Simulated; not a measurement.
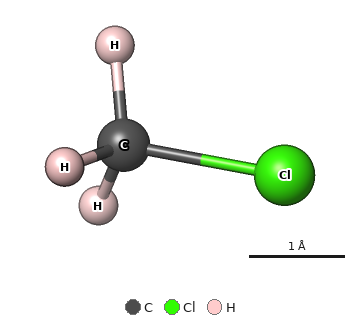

*The structure (ball-and-stick view, seen at a tilt).*

Bond lengths as drawn: C–Cl 1.78 Å and C–H 1.09 Å.

Single-point calculation, with input and output: CH3Cl

The run: single-point calculation of CH3Cl. Method and program: RKS wB97M-V/def2-SVP.

The geometry is one partner of a complex, in the basis of both. The input adds 3 ghost centres (basis functions without nuclei or electrons, not drawn) at the places of a partner molecule, so the energy is that in the basis of the pair. The geometry comes from this level: PBE0-D4/def2-TZVP.

**Input**
```yaml
crystal:
  periodic: [false, false, false]
  atoms:
    - {symbol: C, position_ang: [-0.109968, -0.122027, 1.375382]}
    - {symbol: Cl, position_ang: [-1.447053, -0.833372, 0.444114]}
    - {symbol: H, position_ang: [-0.517995, 0.656683, 2.014760]}
    - {symbol: H, position_ang: [0.612792, 0.293835, 0.677363]}
    - {symbol: H, position_ang: [0.342665, -0.908270, 1.974237]}
basis:
  gaussian:
    orbitals: def2-SVP
    ghost_atoms:
      - {symbol: C, position_ang: [0.353111, 0.293991, -2.175851]}
      - {symbol: N, position_ang: [1.312232, 0.807049, -1.815266]}
      - {symbol: H, position_ang: [-0.545886, -0.187788, -2.494842]}
hamiltonian: {xc: {name: wB97M-V}}
```

Hardware: 4 threads of Arm Neoverse V1, 23 GiB of memory available, shared host.

Run as:
```bash
dft run in.yaml --threads 4 --pin off --events-out ev --progress --plain --max-ram 9574MiB
```

**What the program printed**
```
Functional definition: wB97M-V
  name "wB97M-V"
  cite "Mardirossian & Head-Gordon, J. Chem. Phys. 144, 214110 (2016) doi:10.1063/1.4952647"
  cite "Becke, J. Chem. Phys. 107, 8554 (1997) doi:10.1063/1.475007"
  cite "Vydrov & Van Voorhis, J. Chem. Phys. 133, 244103 (2010) doi:10.1063/1.3521275"
  # Of w^i u^j: cxij and so on, Table III.
  parameter omega = 0.3/bohr
  parameter cx = 0.15
  parameter cx01 = 1.007
  parameter cx10 = 0.259
  parameter css00 = 0.443
  parameter css04 = -1.437
  parameter css10 = -4.535
  parameter css20 = -3.390
  parameter css43 = 4.278
  parameter cos00 = 1.000
  parameter cos10 = 1.358
  parameter cos20 = 2.924
  parameter cos21 = -8.812
  parameter cos60 = -1.390
  parameter cos61 = 9.142
  parameter b = 6.0
  parameter c = 0.01
  gx(w, u) = 1 - cx + cx01*u + cx10*w
  gss(w, u) = css00 + css04*u^4 + css10*w + css20*w^2 + css43*w^4*u^3
  gos(w, u) = cos00 + cos10*w + (cos20 + cos21*u)*w^2 + (cos60 + cos61*u)*w^6
  exchange = spin_sum(e_x_unif_sr(omega)*gx(b97_w, b97_u_x)) + cx*exact_x_sr(omega) + exact_x_lr(omega)
  correlation = spin_sum(e_c_pw_mod_same_spin*gss(b97_w, b97_u_same))
      + integral(e_c_pw_mod_opposite_spin*gos(b97_w_opposite, b97_u_opposite)) + vv10(b, c)
787 factors; their error is unknown
197 factors; integrals over basis functions are off by at most 2.6e-5 eV
mean field evaluation 1: about -13601.7711 eV, gradient 1.6e1 eV
mean field evaluation 2: about -13602.1647 eV, gradient 9.0e0 eV
mean field evaluation 4: about -13602.3580 eV, gradient 2.6e-1 eV
mean field evaluation 8: about -13602.3800 eV, gradient 8.8e-2 eV
mean field -13602.38003712 eV, -499.8782463396 hartree, gradient 1.7e-5 eV, S^2 0.000000; 0 other end points of the search recorded, 0 dependent functions left out
reference -13602.38007052 eV, -499.8782475674 hartree; 13, 13 occupied and 67, 67 virtual orbitals, 787 factors
Total energy: -13602.38007052 eV, -499.8782475674 hartree
```

**Summary**

```tsv
quantity	value
outcome	converged
total energy	−13602.3801 eV
SCF solution under orbital rotations	stable
wall time	2.2 s (CPU time 7.9 s)
peak memory	0.45 GiB
```
